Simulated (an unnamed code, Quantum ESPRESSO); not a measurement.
# CaH2O2 (Portlandite): modes at Γ and the response to a field, part 2 of 4

Wanted: the vibrations of CaH2O2 (Portlandite) at Γ, by two programs.

Quantum ESPRESSO 7.5; DFT LDA, scalar-relativistic, plane waves, JTH PAW pseudopotentials.

So far. Step 2 (A first look): A gap of 3.9 eV opens on this mesh, so the crystal is taken as an insulator; the start stands at -2.8 GPa. Step 4 (Ground state): The cell stands at 0.095 GPa, close enough for phonons. The relaxed cell has a = 3.489, c = 4.596 Å (conventional setting).

## 5. Linear response at Γ

At q = 0 one unit cell holds all displacements; symmetry groups them into irreducible representations that are solved one by one. The response to a field gives ε∞ and the Born charges, which polar modes need.

Input file ph.in:

```
phonons
&INPUTPH
  prefix = 'x'
  outdir = './tmp'
  fildyn = 'g.dyn'
  tr2_ph = 1.0d-18
  epsil  = .true.
/
0.000000000 0.000000000 0.000000000
```

Command:

```bash
$ OMP_NUM_THREADS=1 mpirun -n 4 ph.x -nk 4 -in ph.in > ph.out
```

What it wrote:

```text
[banners, grids, parts of the stress and lines that vanish by symmetry left out]
[banner, memory and clock lines left out]
Program PHONON v.7.5

     ./tmp/x.save/

     file Ca.upf: wavefunction(s)  4S 3P 0P 3D 0D renormalized
     file H.upf: wavefunction(s)  1S 0S 0P renormalized
     file O.upf: wavefunction(s)  0S 2P 0P renormalized

     IMPORTANT: XC functional enforced from input :
     Exchange-correlation= PW
                           (   1   4   0   0   0   0   0)
     Any further DFT definition will be discarded
     Please, verify this is what you really want

     G-vector sticks info

     Reading collected, re-writing distributed wavefunctions in ./tmp/

     Number and degeneracy of irreps per q-point
       N         xq(1)         xq(2)         xq(3)   N irreps
       1   0.000000000   0.000000000   0.000000000      10
        1   1   2   2   1   1   1   2   2   2

     Calculation of q =    0.0000000   0.0000000   0.0000000

     phonons

     bravais-lattice index     =            0
     lattice parameter (alat)  =       6.5925  a.u.
     unit-cell volume          =     326.8860 (a.u.)^3
     number of atoms/cell      =            5
     number of atomic types    =            3
     kinetic-energy cut-off    =      50.0000  Ry
     charge density cut-off    =     250.0000  Ry
     convergence threshold     =      1.0E-18
     beta                      =       0.7000
     number of iterations used =            4
     Exchange-correlation= PW
                           (   1   4   0   0   0   0   0)

     celldm(1)=    6.59248  celldm(2)=    0.00000  celldm(3)=    0.00000
     celldm(4)=    0.00000  celldm(5)=    0.00000  celldm(6)=    0.00000

     crystal axes: (cart. coord. in units of alat)
               a(1) = (  1.0000  0.0000  0.0000 )
               a(2) = ( -0.5000  0.8660  0.0000 )
               a(3) = (  0.0000  0.0000  1.3174 )

     reciprocal axes: (cart. coord. in units 2 pi/alat)
               b(1) = (  1.0000  0.5774 -0.0000 )
               b(2) = (  0.0000  1.1547  0.0000 )
               b(3) = (  0.0000 -0.0000  0.7591 )

     Atoms inside the unit cell:

     Cartesian axes

     site n.  atom      mass           positions (alat units)
        1  Ca     40.0780   tau(    1) = (    0.00000    0.00000    0.00000  )
        2  H       1.0080   tau(    2) = (   -0.00000    0.57735    0.71023  )
        3  H       1.0080   tau(    3) = (    0.50000    0.28868    0.60718  )
        4  O      15.9990   tau(    4) = (   -0.00000    0.57735    0.99111  )
        5  O      15.9990   tau(    5) = (    0.50000    0.28868    0.32630  )

     Computing dynamical matrix for
                    q = (   0.0000000   0.0000000   0.0000000 )

     13 Sym.Ops. (with q -> -q+G )

     G cutoff =  275.2184  (  21871 G-vectors)     FFT grid: ( 36, 36, 45)
     G cutoff =  220.1747  (  15669 G-vectors)  smooth grid: ( 30, 30, 40)
     number of k points=    24
                       cart. coord. in units 2pi/alat
        k(    1) = (   0.0000000   0.0000000   0.0000000), wk =   0.0138889
        k(    2) = (   0.0000000   0.0000000   0.1897667), wk =   0.0277778
        k(    3) = (   0.0000000   0.0000000  -0.3795335), wk =   0.0138889
        [... further k-points left out ...]

     PseudoPot. # 1 for Ca read from file:
     ./pseudo/Ca.upf
     Pseudo is Projector augmented-wave + core cor, Zval = 10.0
     Shape of augmentation charge: SINC**2

     PseudoPot. # 2 for H  read from file:
     ./pseudo/H.upf
     Pseudo is Projector augmented-wave + core cor, Zval =  1.0
     Shape of augmentation charge: SINC**2

     PseudoPot. # 3 for O  read from file:
     ./pseudo/O.upf
     Pseudo is Projector augmented-wave + core cor, Zval =  6.0
     Shape of augmentation charge: SINC**2

     Mode symmetry, D_3d (-3m)  point group:

     Electric field:
     Dielectric constant
     Born effective charges as d Force / d E

     Atomic displacements:
     There are   10 irreducible representations

     Representation     1      1 modes -  To be done

     Representation     2      1 modes -  To be done

     Representation     3      2 modes -  To be done

     Representation     4      2 modes -  To be done

[...]
Representation     9      2 modes -  To be done

     Representation    10      2 modes -  To be done

     Alpha used in Ewald sum =   2.4000

     Electric Fields Calculation

      thresh= 1.000E-02 alpha_mix =  0.700 |ddv_scf|^2 =  4.583E-08

      [... iterations left out ...]
      thresh= 1.064E-10 alpha_mix =  0.700 |ddv_scf|^2 =  6.588E-19

     End of electric fields calculation

          Dielectric constant in cartesian axis

          (       2.984319070       0.000000000       0.000000000 )
          (      -0.000000000       2.984319069      -0.000000000 )
          (       0.000000000       0.000000000       2.763435935 )

          Effective charges (d Force / dE) in cartesian axis without acoustic sum rule applied (asr)

           atom    1  Ca    Mean Z*:        2.31352
      Ex  (        2.41436       -0.00000        0.00000 )
      Ey  (        0.00000        2.41436       -0.00000 )
      Ez  (        0.00000        0.00000        2.11186 )
           atom    2  H     Mean Z*:        0.45628
      Ex  (        0.46953        0.00000        0.00000 )
      Ey  (        0.00000        0.46953        0.00000 )
      Ez  (        0.00000        0.00000        0.42978 )
           atom    3  H     Mean Z*:        0.45628
      Ex  (        0.46953        0.00000        0.00000 )
      Ey  (        0.00000        0.46953        0.00000 )
      Ez  (        0.00000        0.00000        0.42978 )
           atom    4  O     Mean Z*:       -1.61069
      Ex  (       -1.67433       -0.00000        0.00000 )
      Ey  (        0.00000       -1.67433        0.00000 )
      Ez  (        0.00000        0.00000       -1.48339 )
           atom    5  O     Mean Z*:       -1.61069
      Ex  (       -1.67433        0.00000        0.00000 )
      Ey  (        0.00000       -1.67433       -0.00000 )
      Ez  (        0.00000        0.00000       -1.48339 )

          Effective charges Sum: Mean:        0.00471
              0.00475        0.00000        0.00000
             -0.00000        0.00475        0.00000
              0.00000        0.00000        0.00464

          Effective charges (d Force / dE) in cartesian axis with asr applied:
           atom    1  Ca    Mean Z*:        2.31258
      E*x (        2.41341       -0.00000       -0.00000 )
      E*y (        0.00000        2.41341       -0.00000 )
      E*z (       -0.00000       -0.00000        2.11093 )
           atom    2  H     Mean Z*:        0.45534
      E*x (        0.46858        0.00000        0.00000 )
      E*y (        0.00000        0.46858        0.00000 )
      E*z (       -0.00000        0.00000        0.42886 )
           atom    3  H     Mean Z*:        0.45534
      E*x (        0.46858        0.00000       -0.00000 )
      E*y (        0.00000        0.46858        0.00000 )
      E*z (       -0.00000        0.00000        0.42886 )
           atom    4  O     Mean Z*:       -1.61163
      E*x (       -1.67528       -0.00000       -0.00000 )
      E*y (        0.00000       -1.67528        0.00000 )
      E*z (        0.00000       -0.00000       -1.48432 )
           atom    5  O     Mean Z*:       -1.61163
[...]
Representation #   1 mode #   1

     Self-consistent Calculation

      thresh= 1.000E-02 alpha_mix =  0.700 |ddv_scf|^2 =  1.849E-07

      [... iterations left out ...]
      thresh= 5.671E-10 alpha_mix =  0.700 |ddv_scf|^2 =  2.824E-19

     End of self-consistent calculation

     Convergence has been achieved

     Representation #   2 mode #   2

     Self-consistent Calculation

[...]
[... iterations left out ...]
[...]
End of self-consistent calculation

     Convergence has been achieved

     Representation #   3 modes #   3   4

     Self-consistent Calculation

[...]
[... iterations left out ...]
[...]
End of self-consistent calculation

     Convergence has been achieved

     Representation #   4 modes #   5   6

     Self-consistent Calculation

[...]
End of self-consistent calculation

     Convergence has been achieved

     Representation #   5 mode #   7

[...]
Convergence has been achieved

     Representation #   6 mode #   8

[...]
Convergence has been achieved

     Representation #   7 mode #   9

[...]
Convergence has been achieved

     Representation #   8 modes #  10  11

[...]
Convergence has been achieved

     Representation #   9 modes #  12  13

     Self-consistent Calculation

[...]
[... iterations left out ...]
[...]
End of self-consistent calculation

     Convergence has been achieved

     Representation #  10 modes #  14  15

     Self-consistent Calculation

      thresh= 1.000E-02 alpha_mix =  0.700 |ddv_scf|^2 =  2.330E-06

      [... iterations left out ...]
      thresh= 4.170E-10 alpha_mix =  0.700 |ddv_scf|^2 =  5.243E-20

     End of self-consistent calculation

     Convergence has been achieved

     Number of q in the star =    1
     List of q in the star:
          1   0.000000000   0.000000000   0.000000000

          Dielectric constant in cartesian axis

          (       2.984319070       0.000000000       0.000000000 )
          (      -0.000000000       2.984319069      -0.000000000 )
          (       0.000000000       0.000000000       2.763435935 )

          Effective charges (d Force / dE) in cartesian axis without acoustic sum rule applied (asr)

           atom    1  Ca    Mean Z*:        2.31352
      Ex  (        2.41436       -0.00000        0.00000 )
      Ey  (        0.00000        2.41436       -0.00000 )
      Ez  (        0.00000        0.00000        2.11186 )
           atom    2  H     Mean Z*:        0.45628
      Ex  (        0.46953        0.00000        0.00000 )
      Ey  (        0.00000        0.46953        0.00000 )
      Ez  (        0.00000        0.00000        0.42978 )
           atom    3  H     Mean Z*:        0.45628
      Ex  (        0.46953        0.00000        0.00000 )
      Ey  (        0.00000        0.46953        0.00000 )
      Ez  (        0.00000        0.00000        0.42978 )
           atom    4  O     Mean Z*:       -1.61069
      Ex  (       -1.67433       -0.00000        0.00000 )
      Ey  (        0.00000       -1.67433        0.00000 )
      Ez  (        0.00000        0.00000       -1.48339 )
           atom    5  O     Mean Z*:       -1.61069
      Ex  (       -1.67433        0.00000        0.00000 )
      Ey  (        0.00000       -1.67433       -0.00000 )
      Ez  (        0.00000        0.00000       -1.48339 )

          Effective charges Sum: Mean:        0.00471
              0.00475        0.00000        0.00000
             -0.00000        0.00475        0.00000
              0.00000        0.00000        0.00464

          Effective charges (d Force / dE) in cartesian axis with asr applied:
           atom    1  Ca    Mean Z*:        2.31258
[...]
atom    2  H     Mean Z*:        0.45534
[...]
atom    3  H     Mean Z*:        0.45534
[...]
atom    4  O     Mean Z*:       -1.61163
      E*x (       -1.67528       -0.00000       -0.00000 )
      E*y (        0.00000       -1.67528        0.00000 )
      E*z (        0.00000       -0.00000       -1.48432 )
           atom    5  O     Mean Z*:       -1.61163
      E*x (       -1.67528        0.00000       -0.00000 )
      E*y (        0.00000       -1.67528       -0.00000 )
      E*z (        0.00000       -0.00000       -1.48432 )

     Diagonalizing the dynamical matrix

     q = (    0.000000000   0.000000000   0.000000000 )

 **************************************************************************
     freq (    1) =      -0.016162 [THz] =      -0.539092 [cm-1]
     freq (    2) =       0.023636 [THz] =       0.788420 [cm-1]
     freq (    3) =       0.023636 [THz] =       0.788420 [cm-1]
     freq (    4) =       6.232769 [THz] =     207.902800 [cm-1]
     freq (    5) =       6.232769 [THz] =     207.902800 [cm-1]
     freq (    6) =       8.003055 [THz] =     266.953174 [cm-1]
     freq (    7) =       8.003055 [THz] =     266.953174 [cm-1]
     freq (    8) =       9.666337 [THz] =     322.434302 [cm-1]
     freq (    9) =       9.666337 [THz] =     322.434302 [cm-1]
     freq (   10) =      10.757881 [THz] =     358.844300 [cm-1]
     freq (   11) =      11.873451 [THz] =     396.055709 [cm-1]
     freq (   12) =      22.472949 [THz] =     749.616889 [cm-1]
     freq (   13) =      22.472949 [THz] =     749.616889 [cm-1]
     freq (   14) =     107.577984 [THz] =    3588.415275 [cm-1]
     freq (   15) =     108.660091 [THz] =    3624.510497 [cm-1]
 **************************************************************************

     Mode symmetry, D_3d (-3m)  point group:

     freq (   1-   1) =         -0.5  [cm-1]   --> A_2u L_2'       I
     freq (   2-   3) =          0.8  [cm-1]   --> E_u  L_3'       I
     freq (   4-   5) =        207.9  [cm-1]   --> E_u  L_3'       I
     freq (   6-   7) =        267.0  [cm-1]   --> E_g  L_3        R
     freq (   8-   9) =        322.4  [cm-1]   --> E_u  L_3'       I
     freq (  10-  10) =        358.8  [cm-1]   --> A_2u L_2'       I
     freq (  11-  11) =        396.1  [cm-1]   --> A_1g L_1        R
     freq (  12-  13) =        749.6  [cm-1]   --> E_g  L_3        R
     freq (  14-  14) =       3588.4  [cm-1]   --> A_1g L_1        R
     freq (  15-  15) =       3624.5  [cm-1]   --> A_2u L_2'       I
```

Hardware: 4 MPI ranks of Arm Neoverse V1, shared host.

Read from the output:

```yaml
miss_of_the_charge_sum_rule: 0.004760 e
largest_acoustic_frequency_at_the_zone_centre_before_the_sum_rule: 0.79 cm⁻¹
highest_optical_zone_centre_mode_no_lo_to_term: 3625 cm⁻¹
lowest_optical_zone_centre_mode: 207.9 cm⁻¹
mean_high_frequency_dielectric_constant: 2.911
largest_born_charge_in_size_third_of_the_trace: 2.314 e
```

Born charge (rows field, columns displacement), before the sum rule (e), principal values of the symmetric part by kind of site:

| atom | atoms with these values | low | middle | high | mean |
| --- | --- | --- | --- | --- | --- |
| Ca1 | 1 | 2.11 | 2.41 | 2.41 | 2.31 |
| H2 | 2 | 0.43 | 0.47 | 0.47 | 0.46 |
| O4 | 2 | -1.67 | -1.67 | -1.48 | -1.61 |

In full for H2:

```
0.47 0.00 0.00
0.00 0.47 0.00
0.00 0.00 0.43
```

High-frequency dielectric tensor:

```
2.98 0.00 0.00
0.00 2.98 0.00
0.00 0.00 2.76
```

The acoustic modes at Γ come out as far as 0.8 cm⁻¹ from zero, where they should vanish, a small numerical error; the Born charges miss their sum rule by 0.0048 e, which is good.

## 6. Zone-centre analysis

A rigid shift of the crystal must cost nothing, but grids and finite bases break this; the acoustic sum rule is imposed before the matrix is diagonalised again. With Born charges the intensities follow, and the static dielectric tensor.

Input file dynmat.in:

```
&INPUT
  fildyn = 'g.dyn'
  asr    = 'simple'
  fileig = 'dynmat.eig'
  lperm  = .true.
/
```

Command:

```bash
$ dynmat.x -in dynmat.in > dynmat.out
```

What it wrote:

```text
[banner, memory and clock lines left out]
Program DYNMAT v.7.5

     Reading Dynamical Matrix from file g.dyn
     ...Force constants read
     ...epsilon and Z* read
     A direction for q was not specified:TO-LO splitting will be absent

     Polarizability (A^3 units)
     multiply by 0.610912 for Clausius-Mossotti correction
         7.648942   -0.000000    0.000000
         0.000000    7.648942    0.000000
         0.000000   -0.000000    6.797505

     IR activities are in (D/A)^2/amu units

# mode   [cm-1]    [THz]      IR
    1     -0.00   -0.0000    0.0000
    2      0.00    0.0000    0.0000
    3      0.00    0.0000    0.0000
    4    207.84    6.2309   20.1317
    5    207.84    6.2309   20.1317
    6    266.96    8.0031    0.0000
    7    266.96    8.0031    0.0000
    8    322.42    9.6659    1.3665
    9    322.42    9.6659    1.3665
   10    358.84   10.7579    5.7510
   11    396.06   11.8735    0.0000
   12    749.59   22.4722    0.0000
   13    749.59   22.4722    0.0000
   14   3588.41  107.5779    0.0000
   15   3624.51  108.6600   11.5874

Electronic dielectric permittivity tensor (relative, adimensional)
         2.984319   -0.000000    0.000000
         0.000000    2.984319    0.000000
         0.000000   -0.000000    2.763436

 ... with zone-center polar mode contributions
        24.082884    0.000000   -0.000000
         0.000000   24.082884    0.000000
        -0.000000    0.000000    4.768720

[end of the log left out, with the tail of the file of modes that dynmat.x writes under the same name]
```

Hardware: 1 thread.

This step gave:

* lowest optical zone-centre mode: 207.8 cm⁻¹
* mean static dielectric constant: 17.64

Unit eigenvectors of the mass-weighted matrix after the sum rule; no LO-TO term. Modes at Γ, with each element's share of the kinetic energy:

| mode | frequency (cm⁻¹) | symmetry | Ca % | H % | O % |
| --- | --- | --- | --- | --- | --- |
| 1 | 0.0 | acoustic | 54 | 3 | 43 |
| 2 | 0.0 | acoustic | 54 | 3 | 43 |
| 3 | 0.0 | acoustic | 54 | 3 | 43 |
| 4 | 207.8 | Eu | 6 | 71 | 23 |
| 5 | 207.8 | Eu | 6 | 71 | 23 |
| 6 | 267.0 | Eg | 0 | 1 | 99 |
| 7 | 267.0 | Eg | 0 | 1 | 99 |
| 8 | 322.4 | Eu | 40 | 27 | 33 |
| 9 | 322.4 | Eu | 40 | 27 | 33 |
| 10 | 358.8 | A2u | 46 | 3 | 51 |
| 11 | 396.1 | A1g | 0 | 6 | 94 |
| 12 | 749.6 | Eg | 0 | 99 | 1 |
| 13 | 749.6 | Eg | 0 | 99 | 1 |
| 14 | 3588.4 | A1g | 0 | 94 | 6 |
| 15 | 3624.5 | A2u | 0 | 94 | 6 |

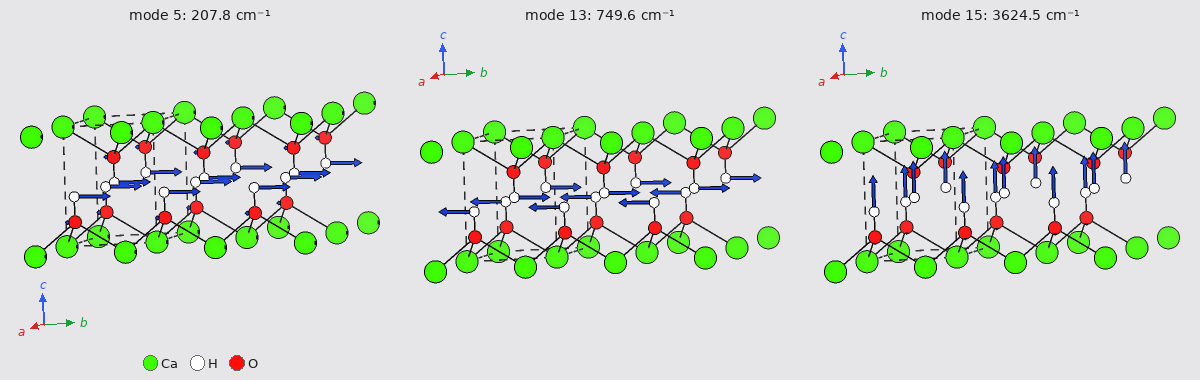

Displacement patterns of modes 5, 13 and 15 at Γ; arrows are exaggerated. Bonds to atoms that aren't drawn are left out. 2×3×1 cells are drawn. Some periodic images of atoms are drawn too.

Degenerate modes summed, no LO-TO term. Infrared lines, with heights relative to the strongest:

| position (cm⁻¹) | lines merged | label | IR intensity, relative |
| --- | --- | --- | --- |
| 208 | 2 | Eu | 100 |
| 267 | 2 | Eg | 0.0 |
| 322 | 2 | Eu | 6.8 |
| 359 | 1 | A2u | 14 |
| 396 | 1 | A1g | 0.0 |
| 750 | 2 | Eg | 0.0 |
| 3588 | 1 | A1g | 0.0 |
| 3625 | 1 | A2u | 29 |

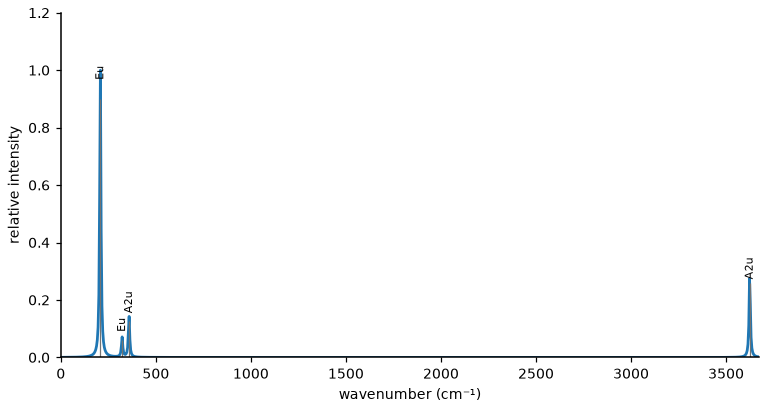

The infrared spectrum, broadened with Lorentzians of width 8 cm⁻¹; bars mark the lines.

Static dielectric tensor (ions relaxed, fixed cell):

```
24.08  0.00  0.00
 0.00 24.08  0.00
 0.00  0.00  4.77
```

The rule moves no optical mode by more than 0.1 cm⁻¹.

## 7. Sum rules set otherwise (asr no)

Without the rule the raw error of the acoustic modes shows.

Input file dynmat.in:

```
&INPUT
  fildyn = 'g.dyn'
  asr    = 'no'
  fileig = 'dynmat.eig'
  lperm  = .true.
/
```

Command:

```bash
$ dynmat.x -in dynmat.in > dynmat.out
```

What it wrote:

```text
[banner, memory and clock lines left out]
Program DYNMAT v.7.5

     Reading Dynamical Matrix from file g.dyn
     ...Force constants read
     ...epsilon and Z* read
     A direction for q was not specified:TO-LO splitting will be absent

     Polarizability (A^3 units)
     multiply by 0.610912 for Clausius-Mossotti correction
         7.648942   -0.000000    0.000000
         0.000000    7.648942    0.000000
         0.000000   -0.000000    6.797505

     IR activities are in (D/A)^2/amu units

# mode   [cm-1]    [THz]      IR
    1     -0.54   -0.0162    0.0000
    2      0.79    0.0236    0.0000
    3      0.79    0.0236    0.0000
    4    207.90    6.2328   20.1777
    5    207.90    6.2328   20.1777
    6    266.95    8.0031    0.0000
    7    266.95    8.0031    0.0000
    8    322.43    9.6663    1.3548
    9    322.43    9.6663    1.3548
   10    358.84   10.7579    5.7428
   11    396.06   11.8735    0.0000
   12    749.62   22.4730    0.0000
   13    749.62   22.4730    0.0000
   14   3588.42  107.5780    0.0000
   15   3624.51  108.6601   11.6264

Electronic dielectric permittivity tensor (relative, adimensional)
         2.984319   -0.000000    0.000000
         0.000000    2.984319    0.000000
         0.000000   -0.000000    2.763436

 ... with zone-center polar mode contributions
        24.112486   -0.000000   -0.000000
        -0.000000   24.112486    0.000000
        -0.000000    0.000000    4.766047

[end of the log left out, with the tail of the file of modes that dynmat.x writes under the same name]
```

Numbers from this step:

```
lowest optical zone-centre mode : 207.9 cm⁻¹
mean static dielectric constant : 17.66
```

Zone-centre frequencies as printed; negative means imaginary. Modes:

| mode | frequency (cm⁻¹) |
| --- | --- |
| 1 | -0.54 |
| 2 | 0.79 |
| 3 | 0.79 |
| 4 | 207.9 |
| 5 | 207.9 |
| 6 | 266.9 |
| 7 | 266.9 |
| 8 | 322.4 |
| 9 | 322.4 |
| 10 | 358.8 |
| 11 | 396.1 |
| 12 | 749.6 |
| 13 | 749.6 |
| 14 | 3588 |
| 15 | 3625 |

Against the first rule no mode moves by more than 0.8 cm⁻¹.

(Part 2 of 4 ends here.)

[Host names and launcher messages were left out of these logs when they were recorded.]

[Logs are printed without paths, hosts, clocks, repeated set-up lines and the standing remarks that a program may print on its own settings, such as how far it seeks lower states.]

[Hosts, paths, dates, database ids (printed as entryN), source tags and the programs' standing remarks are cut or masked in the printed files.]
